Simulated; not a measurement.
# Infrared spectrum of LiBr from first principles

LiBr (space group Fm3̄m, No. 225), with a = 5.310 Å. Zone-centre modes computed with LDA by linear response (a plane-wave cutoff of 1007 eV and 8 × 8 × 8 k-points). Each line is drawn with a width of 6 cm⁻¹, chosen for the plot; the lines are those of transverse modes, and the longitudinal ones of polar modes lie higher.

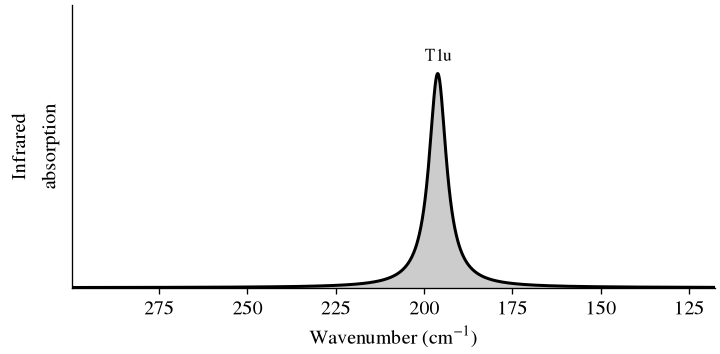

With two atoms in the primitive cell there are 3 optical modes. The two transverse ones lie at 196.1 cm⁻¹; the longitudinal one is lifted by its electric field. No mode appears in both spectra, as must be in a crystal with inversion symmetry. The vibrations raise the dielectric constant from 3.69 (electrons alone) to 11.58. By the Lyddane–Sachs–Teller relation the longitudinal partner of the single infrared mode then lies at 347 cm⁻¹.

Cost of the run (DFPT phonons and Raman tensors, LDA, LiBr, 2 atoms, k-mesh 8×8×8, cutoff 1006.8 eV): 66 s of wall time on 2 threads of Intel Xeon Platinum 8488C (Sapphire Rapids), shared host.
